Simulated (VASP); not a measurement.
# GdAl2 with SCAN + U: from relaxation to properties, part 2 of 11

Aim: relax GdAl2, then compute properties on the relaxed cell. The start is a computed cell from the Materials Project.

VASP 6.6.1, plane waves and PAW; the level of theory is named at each step.

So far: The starting structure; Magnetic order: ferromagnetic.

## Step 2: Magnetic order: ferromagnetic (continued)

Level of this step: SCAN, DFT+U (Gd f 5 eV), spin-polarised from a ferromagnetic start; plane waves and PAW (Gd, Al) (VASP).

Parts of OUTCAR (step 2):

```text
ion  position               nearest neighbor table
   1  0.500  0.500  0.500-   5 3.27   4 3.27   6 3.27   3 3.27   3 3.27   6 3.27   3 3.27   4 3.27
                             5 3.27   4 3.27   5 3.27   6 3.27   2 3.41   2 3.41   2 3.41   2 3.41
   2  0.750  0.750  0.750-   6 3.27   4 3.27   5 3.27   3 3.27   4 3.27   5 3.27   3 3.27   5 3.27
                             6 3.27   3 3.27   4 3.27   6 3.27   1 3.41   1 3.41   1 3.41   1 3.41
   3  0.125  0.125  0.125-   4 2.79   5 2.79   6 2.79   6 2.79   5 2.79   4 2.79   1 3.27   2 3.27
                             1 3.27   2 3.27   1 3.27   2 3.27
   4  0.625  0.125  0.125-   3 2.79   6 2.79   5 2.79   3 2.79   5 2.79   6 2.79   2 3.27   1 3.27
                             2 3.27   1 3.27   1 3.27   2 3.27
   5  0.125  0.625  0.125-   3 2.79   6 2.79   3 2.79   4 2.79   6 2.79   4 2.79   1 3.27   2 3.27
                             2 3.27   1 3.27   1 3.27   2 3.27
   6  0.125  0.125  0.625-   3 2.79   3 2.79   4 2.79   5 2.79   5 2.79   4 2.79   1 3.27   2 3.27
                             1 3.27   2 3.27   1 3.27   2 3.27

  LATTYP: Found a face centered cubic cell.
 ALAT       =     7.8843878230

 Subroutine GETGRP returns: Found 48 space group operations
 (whereof 24 operations were pure point group operations)

The static configuration has the point symmetry T_d .
 The point group associated with its full space group is O_h .

 Found     10 irreducible k-points:

   k-points           NKPTS =     10   k-points in BZ     NKDIM =     10   number of bands    NBANDS=     42

   dimension x,y,z NGX =    40 NGY =   40 NGZ =   40
   dimension x,y,z NGXF=    80 NGYF=   80 NGZF=   80

   ENCUT  =  450.0 eV  33.07 Ry    5.75 a.u.   9.64  9.64  9.64*2*pi/ulx,y,z

   NELECT =      48.0000    total number of electrons

 k-points in reciprocal lattice and weights: Automatic mesh
   0.00000000  0.00000000  0.00000000       0.008
   0.20000000  0.00000000  0.00000000       0.064
   0.40000000  0.00000000  0.00000000       0.064
   0.20000000  0.20000000  0.00000000       0.048
   0.40000000  0.20000000  0.00000000       0.192
  -0.40000000  0.20000000  0.00000000       0.192
  -0.20000000  0.20000000  0.00000000       0.096
   0.40000000  0.40000000  0.00000000       0.048
  -0.40000000  0.40000000  0.00000000       0.096
  -0.40000000  0.40000000  0.20000000       0.192

atom =   1  type =  1  l = 3

 onsite density matrix

spin component  1

  0.9896 -0.0000 -0.0001 -0.0000  0.0000 -0.0000  0.0000
 -0.0000  0.9887  0.0000 -0.0000 -0.0000 -0.0000  0.0000
 -0.0001  0.0000  0.9896 -0.0000  0.0000 -0.0000  0.0000
 -0.0000 -0.0000 -0.0000  0.9895  0.0000  0.0000  0.0000
  0.0000 -0.0000  0.0000  0.0000  0.9896 -0.0000  0.0001
 -0.0000 -0.0000 -0.0000  0.0000 -0.0000  0.9897  0.0000
  0.0000  0.0000  0.0000  0.0000  0.0001  0.0000  0.9896

spin component  2

  0.0019  0.0000  0.0002  0.0000  0.0000  0.0000 -0.0000
  0.0000  0.0008  0.0000 -0.0000 -0.0000 -0.0000  0.0000
  0.0002  0.0000  0.0018  0.0000  0.0000 -0.0000 -0.0000
  0.0000 -0.0000  0.0000  0.0020 -0.0000 -0.0000 -0.0000
  0.0000 -0.0000  0.0000 -0.0000  0.0018 -0.0000 -0.0002
  0.0000 -0.0000 -0.0000 -0.0000 -0.0000  0.0016  0.0000
 -0.0000  0.0000 -0.0000 -0.0000 -0.0002  0.0000  0.0019

 occupancies and eigenvectors

  o =  0.0008  v =  0.0000  0.0000  0.0000  0.0000  0.0000  0.0000  0.0000  0.0000 -1.0000 -0.0000 -0.0000  0.0000 -0.0000 -0.0000      0.0000  0.0000  0.0000  0.0000  0.0000  0.0000  0.0000  0.0000  0.0000  0.0000  0.0000  0.0000  0.0000  0.0000
  o =  0.0016  v =  0.0000  0.0000  0.0000  0.0000  0.0000  0.0000  0.0000 -0.0000 -0.0000  0.0001 -0.0000 -0.7906 -0.0001 -0.6124      0.0000  0.0000  0.0000  0.0000  0.0000  0.0000  0.0000  0.0000  0.0000  0.0000  0.0000  0.0000  0.0000  0.0000
  o =  0.0016  v =  0.0000  0.0000  0.0000  0.0000  0.0000  0.0000  0.0000  0.6124  0.0000 -0.7906 -0.0000 -0.0001 -0.0001 -0.0000      0.0000  0.0000  0.0000  0.0000  0.0000  0.0000  0.0000  0.0000  0.0000  0.0000  0.0000  0.0000  0.0000  0.0000
  o =  0.0016  v =  0.0000  0.0000  0.0000  0.0000  0.0000  0.0000  0.0000 -0.0000  0.0000  0.0001 -0.0000  0.0001 -1.0000  0.0001      0.0000  0.0000  0.0000  0.0000  0.0000  0.0000  0.0000  0.0000  0.0000  0.0000  0.0000  0.0000  0.0000  0.0000
  o =  0.0020  v =  0.0000  0.0000  0.0000  0.0000  0.0000  0.0000  0.0000  0.7906 -0.0000  0.6124 -0.0000 -0.0006 -0.0000  0.0008      0.0000  0.0000  0.0000  0.0000  0.0000  0.0000  0.0000  0.0000  0.0000  0.0000  0.0000  0.0000  0.0000  0.0000
  o =  0.0020  v =  0.0000  0.0000  0.0000  0.0000  0.0000  0.0000  0.0000 -0.0008 -0.0000 -0.0006  0.0000 -0.6124  0.0000  0.7906      0.0000  0.0000  0.0000  0.0000  0.0000  0.0000  0.0000  0.0000  0.0000  0.0000  0.0000  0.0000  0.0000  0.0000
  o =  0.0020  v =  0.0000  0.0000  0.0000  0.0000  0.0000  0.0000  0.0000 -0.0000  0.0000 -0.0000 -1.0000 -0.0000  0.0000  0.0000      0.0000  0.0000  0.0000  0.0000  0.0000  0.0000  0.0000  0.0000  0.0000  0.0000  0.0000  0.0000  0.0000  0.0000
  o =  0.9887  v = -0.0000  1.0000 -0.0000 -0.0000  0.0000  0.0000  0.0000  0.0000  0.0000  0.0000  0.0000  0.0000  0.0000  0.0000      0.0000  0.0000  0.0000  0.0000  0.0000  0.0000  0.0000  0.0000  0.0000  0.0000  0.0000  0.0000  0.0000  0.0000
  o =  0.9895  v =  0.0000 -0.0000  0.0000  0.0382 -0.6119 -0.0000  0.7900  0.0000  0.0000  0.0000  0.0000  0.0000  0.0000  0.0000      0.0000  0.0000  0.0000  0.0000  0.0000  0.0000  0.0000  0.0000  0.0000  0.0000  0.0000  0.0000  0.0000  0.0000
  o =  0.9895  v =  0.0000  0.0000  0.0000  0.9993  0.0234 -0.0000 -0.0302  0.0000  0.0000  0.0000  0.0000  0.0000  0.0000  0.0000      0.0000  0.0000  0.0000  0.0000  0.0000  0.0000  0.0000  0.0000  0.0000  0.0000  0.0000  0.0000  0.0000  0.0000
  o =  0.9895  v =  0.7906  0.0000  0.6124 -0.0000  0.0000  0.0000 -0.0000  0.0000  0.0000  0.0000  0.0000  0.0000  0.0000  0.0000      0.0000  0.0000  0.0000  0.0000  0.0000  0.0000  0.0000  0.0000  0.0000  0.0000  0.0000  0.0000  0.0000  0.0000
  o =  0.9897  v = -0.0000  0.0000  0.0000 -0.0000  0.0276 -0.9994  0.0214  0.0000  0.0000  0.0000  0.0000  0.0000  0.0000  0.0000      0.0000  0.0000  0.0000  0.0000  0.0000  0.0000  0.0000  0.0000  0.0000  0.0000  0.0000  0.0000  0.0000  0.0000
  o =  0.9897  v = -0.0000  0.0000  0.0000  0.0000 -0.7901 -0.0349 -0.6120  0.0000  0.0000  0.0000  0.0000  0.0000  0.0000  0.0000      0.0000  0.0000  0.0000  0.0000  0.0000  0.0000  0.0000  0.0000  0.0000  0.0000  0.0000  0.0000  0.0000  0.0000
[...]
o =  0.0020  v =  0.0000  0.0000  0.0000  0.0000  0.0000  0.0000  0.0000  0.0000 -0.0000  0.0000  1.0000 -0.0000 -0.0000  0.0001      0.0000  0.0000  0.0000  0.0000  0.0000  0.0000  0.0000  0.0000  0.0000  0.0000  0.0000  0.0000  0.0000  0.0000
  o =  0.0020  v =  0.0000  0.0000  0.0000  0.0000  0.0000  0.0000  0.0000  0.7906  0.0000  0.6124 -0.0000 -0.0000 -0.0000  0.0000      0.0000  0.0000  0.0000  0.0000  0.0000  0.0000  0.0000  0.0000  0.0000  0.0000  0.0000  0.0000  0.0000  0.0000
  o =  0.0020  v =  0.0000  0.0000  0.0000  0.0000  0.0000  0.0000  0.0000 -0.0000  0.0000 -0.0000 -0.0001 -0.6124  0.0000  0.7906      0.0000  0.0000  0.0000  0.0000  0.0000  0.0000  0.0000  0.0000  0.0000  0.0000  0.0000  0.0000  0.0000  0.0000
  o =  0.9887  v =  0.0000 -1.0000 -0.0000 -0.0000 -0.0000  0.0000  0.0000  0.0000  0.0000  0.0000  0.0000  0.0000  0.0000  0.0000      0.0000  0.0000  0.0000  0.0000  0.0000  0.0000  0.0000  0.0000  0.0000  0.0000  0.0000  0.0000  0.0000  0.0000
  o =  0.9895  v = -0.7906  0.0000 -0.6124 -0.0000  0.0000 -0.0000  0.0000  0.0000  0.0000  0.0000  0.0000  0.0000  0.0000  0.0000      0.0000  0.0000  0.0000  0.0000  0.0000  0.0000  0.0000  0.0000  0.0000  0.0000  0.0000  0.0000  0.0000  0.0000
  o =  0.9895  v =  0.0000  0.0000  0.0000  0.0184 -0.6123 -0.0000  0.7904  0.0000  0.0000  0.0000  0.0000  0.0000  0.0000  0.0000      0.0000  0.0000  0.0000  0.0000  0.0000  0.0000  0.0000  0.0000  0.0000  0.0000  0.0000  0.0000  0.0000  0.0000
  o =  0.9895  v =  0.0000 -0.0000 -0.0000  0.9998  0.0112 -0.0000 -0.0145  0.0000  0.0000  0.0000  0.0000  0.0000  0.0000  0.0000      0.0000  0.0000  0.0000  0.0000  0.0000  0.0000  0.0000  0.0000  0.0000  0.0000  0.0000  0.0000  0.0000  0.0000
  o =  0.9897  v =  0.6124  0.0000 -0.7906 -0.0000  0.0000 -0.0000  0.0000  0.0000  0.0000  0.0000  0.0000  0.0000  0.0000  0.0000      0.0000  0.0000  0.0000  0.0000  0.0000  0.0000  0.0000  0.0000  0.0000  0.0000  0.0000  0.0000  0.0000  0.0000
  o =  0.9897  v =  0.0000 -0.0000 -0.0000 -0.0000 -0.7566 -0.2898 -0.5861  0.0000  0.0000  0.0000  0.0000  0.0000  0.0000  0.0000      0.0000  0.0000  0.0000  0.0000  0.0000  0.0000  0.0000  0.0000  0.0000  0.0000  0.0000  0.0000  0.0000  0.0000
  o =  0.9897  v =  0.0000  0.0000 -0.0000  0.0000 -0.2291  0.9571 -0.1775  0.0000  0.0000  0.0000  0.0000  0.0000  0.0000  0.0000      0.0000  0.0000  0.0000  0.0000  0.0000  0.0000  0.0000  0.0000  0.0000  0.0000  0.0000  0.0000  0.0000  0.0000

 average (electrostatic) potential at core
       1 -46.1286       2 -46.1286       3 -77.2425       4 -77.2425       5 -77.2425
       6 -77.2425

 E-fermi :   5.8730

 spin component 1
 k-point     1 :       0.0000    0.0000    0.0000
  band No.  band energies     occupation
    ...
     28       3.2063      1.00000
     29       3.2063      1.00000
     30       3.2775      1.00000
     31       3.2775      1.00000
     32       3.2777      1.00000
     33       5.8893      0.43106
     34       8.0942     -0.00000
     35       8.0942     -0.00000
     36       8.0947     -0.00000
     37       9.5123     -0.00000
    ...

 k-point     2 :       0.2000    0.0000    0.0000
  band No.  band energies     occupation
    ...
     28       3.4578      1.00000
     29       3.4578      1.00000
     30       4.1467      1.00000
     31       4.1469      1.00000
     32       4.4817      1.00000
     33       6.8101     -0.00000
     34       7.5770     -0.00000
     35       8.1247     -0.00000
     36       8.1250     -0.00000
     37       8.9190     -0.00000
    ...

 k-point     3 :       0.4000    0.0000    0.0000
  band No.  band energies     occupation
    ...
     28       3.8607      1.00000
     29       3.8607      1.00000
     30       4.9312      1.00000
     31       4.9844      1.00000
     32       4.9848      1.00000
     33       7.4006     -0.00000
     34       7.7041     -0.00000
     35       7.7041     -0.00000
     36       8.4758     -0.00000
     37       8.6070     -0.00000
    ...

 k-point     4 :       0.2000    0.2000    0.0000
  band No.  band energies     occupation
    ...
     28       3.0790      1.00000
     29       3.5702      1.00000
     30       4.2310      1.00000
     31       4.2312      1.00000
     32       4.6969      1.00000
     33       7.2343     -0.00000
     34       7.9290     -0.00000
     35       7.9293     -0.00000
     36       7.9747     -0.00000
     37       8.3403     -0.00000
    ...

 k-point     5 :       0.4000    0.2000    0.0000
  band No.  band energies     occupation
    ...
     28       3.6355      1.00000
     29       4.0852      1.00000
     30       4.3738      1.00000
     31       4.9348      1.00000
     32       5.4267      1.00353
     33       7.1071     -0.00000
     34       7.2452     -0.00000
     35       7.6431     -0.00000
     36       8.0109     -0.00000
     37       8.5885     -0.00000
    ...

 k-point     6 :      -0.4000    0.2000    0.0000
  band No.  band energies     occupation
    ...
     28       3.7340      1.00000
     29       4.0901      1.00000
     30       4.6873      1.00000
     31       5.1622      1.00000
     32       5.6853      1.01751
     33       6.4124     -0.00046
     34       7.1267     -0.00000
     35       7.2875     -0.00000
     36       8.7854     -0.00000
     37       8.9821     -0.00000
    ...

  Total       -0.3396492     -0.3396492     -0.3396492      0.0000000      0.0000000      0.0000000
  in kB       -4.4411685     -4.4411685     -4.4411685      0.0000000      0.0000000      0.0000000
  external PRESSURE =      -4.4411685 kB  Pullay stress =       0.0000000 kB

  energy-cutoff  :      450.00
  volume of cell :      122.53
      direct lattice vectors                 reciprocal lattice vectors
     0.000000000  3.942193911  3.942193911    -0.126832929  0.126832929  0.126832929
     3.942193911  0.000000000  3.942193911     0.126832929 -0.126832929  0.126832929
     3.942193911  3.942193911  0.000000000     0.126832929  0.126832929 -0.126832929

 POSITION                                       TOTAL-FORCE (eV/Angst)
 -----------------------------------------------------------------------------------
      3.94219      3.94219      3.94219        -0.000000     -0.000000     -0.000000
      5.91329      5.91329      5.91329         0.000000      0.000000      0.000000
      0.98555      0.98555      0.98555        -0.000000      0.000000     -0.000000
      0.98555      2.95665      2.95665         0.000000      0.000000     -0.000000
      2.95665      0.98555      2.95665        -0.000000      0.000000     -0.000000
      2.95665      2.95665      0.98555        -0.000000      0.000000     -0.000000
 -----------------------------------------------------------------------------------
    total drift:                               -0.000000     -0.000000      0.000000

  FREE ENERGIE OF THE ION-ELECTRON SYSTEM (eV)
  ---------------------------------------------------
  free  energy   TOTEN  =      -146.8060682992 eV

  energy  without entropy=     -146.8094721079  energy(sigma->0) =     -146.80720290

 total charge
# of ion       s       p       d       f       tot
--------------------------------------------------
    1        2.050   5.596   0.683   6.932  15.262
    2        2.050   5.596   0.683   6.932  15.262
    3        0.421   0.397   0.000   0.000   0.818
    4        0.421   0.397   0.000   0.000   0.818
    5        0.421   0.397   0.000   0.000   0.818
    6        0.421   0.397   0.000   0.000   0.818
--------------------------------------------------
tot          5.784  12.780   1.367  13.865  33.796

 magnetization (x)
# of ion       s       p       d       f       tot
--------------------------------------------------
    1        0.016  -0.076   0.333   6.909   7.182
    2        0.016  -0.076   0.333   6.909   7.182
    3       -0.012  -0.012   0.000   0.000  -0.024
    4       -0.012  -0.012   0.000   0.000  -0.024
    5       -0.012  -0.012   0.000   0.000  -0.024
    6       -0.012  -0.012   0.000   0.000  -0.024
--------------------------------------------------
tot         -0.016  -0.199   0.666  13.819  14.269

[... 6 further parts left out ...]
```

The k-mesh is coarse for a metal. The PAW data sets were made with PBE, which is usual practice but a small mismatch for other functionals.

Numbers from this step:

```yaml
scf_cycles: 26
electrons: 48
bands: 42
irreducible_k_points: 10
symmetry_operations: 48
free_energy_toten: -146.8061 eV
energy_at_zero_smearing: -146.8072 eV
fermi_energy: 5.873 eV
pressure: -0.4441 GPa
moment_of_the_cell_from_the_last_line_of_the_log: 15.56 μB
metallic: yes
```

Spin moment in the PAW sphere by atom:

| atom | spin moment in the PAW sphere (μB) |
| --- | --- |
| Gd1 | 7.18 |
| Gd2 | 7.18 |
| Al3 | -0.02 |
| Al4 | -0.02 |
| Al5 | -0.02 |
| Al6 | -0.02 |

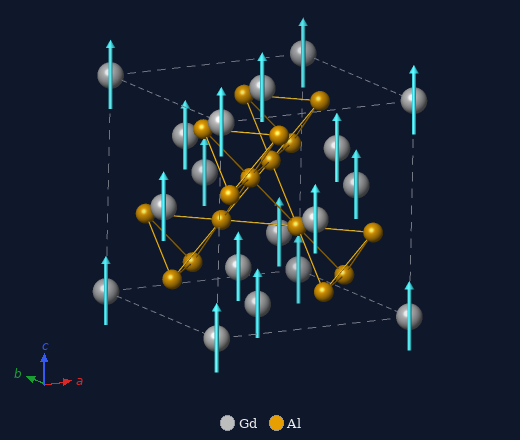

Spin moment in the PAW sphere as arrows, the longest 7.18 μB. Up and down stand for the sign. Arrows give size and sign along the axis of quantisation, drawn up and down the page. Some periodic images of atoms are drawn too.

The run ends ferromagnetic with a largest moment of 7.18 μB, and the mesh shows no gap.

Wall times in the study that this comes from, which may hold more runs than are used here (VASP, SCAN+U, spin-polarised, GdAl2, cutoff 450 eV), all on 8 MPI ranks of Intel Xeon 6975P-C (Granite Rapids), shared host:

| run | atoms | k-mesh | runs | wall time |
| --- | --- | --- | --- | --- |
| SCF | 6 | 5×5×5 | 3 | 53 to 99 s each |
| SCF | 12 | 5×5×5 | 1 | 11 min |
| SCF | 12 | 4×4×3 | 1 | 6.5 min |
| cell relaxation | 6 | 5×5×5 | 1 | 2.8 min |
| SCF and bands | 6 | 5×5×5 | 1 | 8.6 min |
| SCF and DOS | 6 | 7×7×7 | 1 | 2.2 min |
| finite displacements | 6 | 7×7×7 | 1 | 24 min |

(Continued in part 3 of 11.)

[Lines on the potential files, build, host, timing and source positions are cut from VASP's logs without a mark.]

[Logs are printed without paths, hosts, clocks, repeated set-up lines and the standing remarks that a program may print on its own settings, such as how far it seeks lower states.]

[Hosts, paths, dates, database ids (printed as entryN), source tags and the programs' standing remarks are cut or masked in the printed files.]

[A measured line is paired with the nearest computed mode of its activity, which favours agreement.]

[In band tables of VASP the shares of atoms and orbitals are scaled to a sum of 1 inside the atoms' spheres.]
